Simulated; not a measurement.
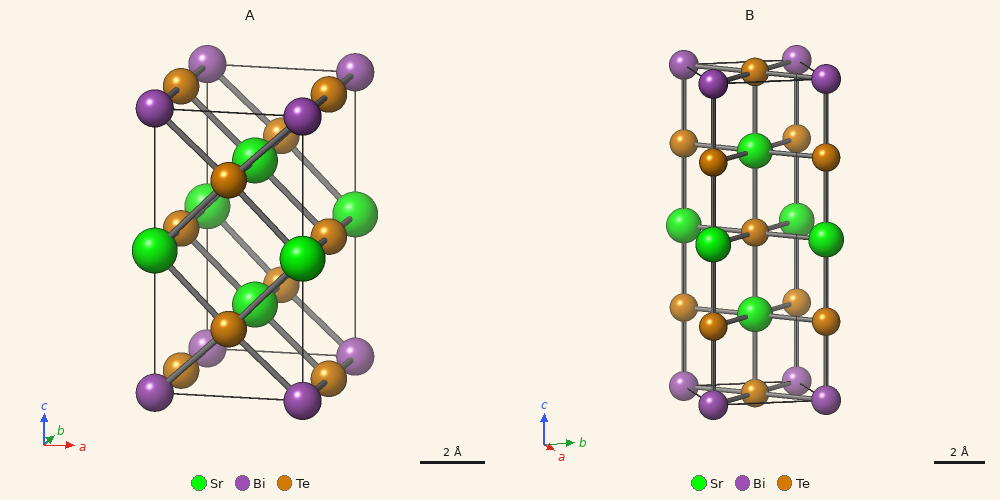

Two structures of Sr3BiTe4, each relaxed to rest (conventional cells in solid outline, small ones repeated, not to one scale). Method: DFT PBE, scalar-relativistic, plane waves, PAW, without spin polarisation.

What are A and B?

A: 8 atoms a cell on a primitive orthorhombic lattice, Pmmm. B: 8 atoms a cell on a primitive tetragonal lattice, P4/mmm.

What is the energy order of the two?

B is lower, by 45 meV/atom at this level of theory (energies at zero smearing). Volumes: A 37.4, B 37.2 Å³/atom.

Time and hardware: of two timed runs behind this (PBE cell relaxation), the shorter took 69 s of wall time and the longer 99 s, on 2 threads of Intel Xeon 6975P-C (Granite Rapids) or Intel Xeon Platinum 8559C (Emerald Rapids). Shared hosts; development build.
